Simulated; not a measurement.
Single-point calculation, with input and output: C3H5N

C3H5N, computed with RKS PBE0-D4/def2-TZVPP.

The geometry comes from this level: PBE0-D4/def2-TZVP.

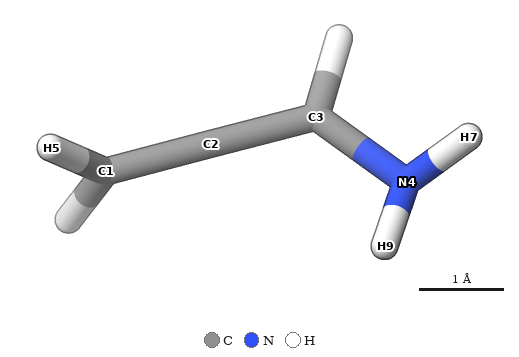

Fig. 1: The structure as given in the input (stick view, seen at a tilt; atoms are numbered from 1 in the order of the input).

Results in brief

```tsv
quantity	value
outcome	converged
total energy	−4676.8684 eV
mean-field energy	−4676.7610 eV
dispersion energy	−0.1075 eV
SCF solution under orbital rotations	stable
HOMO	−6.02 eV
LUMO	0.11 eV
hardware	2 threads of Intel Xeon @ 2.50GHz, 11 GiB of memory available, shared host
wall time	2.9 s (CPU time 5.4 s)
peak memory	0.37 GiB
```

Input file
```yaml
crystal:
  periodic: [false, false, false]
  atoms:
    - {symbol: C, position_ang: [0.019631, 1.396567, -0.619129]}
    - {symbol: C, position_ang: [-0.164440, 0.125913, -0.405707]}
    - {symbol: C, position_ang: [-0.392343, -1.140069, -0.174107]}
    - {symbol: N, position_ang: [0.162082, -1.914848, 0.849579]}
    - {symbol: H, position_ang: [0.754809, 1.756430, -1.335402]}
    - {symbol: H, position_ang: [-0.556012, 2.153960, -0.091254]}
    - {symbol: H, position_ang: [0.357261, -2.864118, 0.569368]}
    - {symbol: H, position_ang: [-1.132217, -1.656243, -0.780808]}
    - {symbol: H, position_ang: [0.972098, -1.493807, 1.279590]}
basis:
  gaussian: {orbitals: def2-TZVPP}
hamiltonian: {xc: pbe0, dispersion: d4}
output: {orbitals: {seedname: orbitals}}
```

Command:
```bash
dft run in.yaml --threads 2 --pin off --events-out ev --progress --plain --max-ram 4352MiB
```

Log
```
Functional definition: PBE0
  name "PBE0"
  cite "Adamo & Barone, J. Chem. Phys. 110, 6158 (1999) doi:10.1063/1.478522"
  cite "Perdew, Burke & Ernzerhof, Phys. Rev. Lett. 77, 3865 (1996) doi:10.1103/PhysRevLett.77.3865"
  parent pbe
  parameter a = 0.25
  parameter kappa = 0.804
  parameter beta = 0.06672455060314922
  exchange = (1 - a)*pbe_x(kappa = kappa, mu = beta*pi^2/3) + a*exact_x
  correlation = pbe_c(beta = beta)
990 factors; their error is unknown
mean field evaluation 1: about -4669.0601 eV, gradient 5.9e1 eV
mean field evaluation 2: about -4667.4105 eV, gradient 6.4e1 eV
mean field evaluation 4: about -4676.7194 eV, gradient 3.8e0 eV
mean field evaluation 8: about -4676.7607 eV, gradient 4.6e-1 eV
mean field evaluation 16: about -4676.7610 eV, gradient 3.4e-5 eV
mean field -4676.76095381 eV, -171.8677950300 hartree, gradient 3.4e-5 eV, S^2 0.000000; 0 other end points of the search recorded, 0 dependent functions left out
reference -4676.76098168 eV, -171.8677960543 hartree; 15, 15 occupied and 179, 179 virtual orbitals, 990 factors
Total energy: -4676.86844381 eV, -171.8717452148 hartree
```

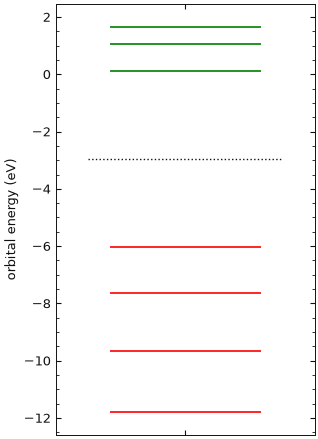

Fig. 2: Orbital energies near the frontier; the dotted line parts filled from empty levels, and levels within 0.02 eV of each other stand side by side. Highest filled −6.02 eV, lowest empty 0.11 eV, 6.13 eV apart.
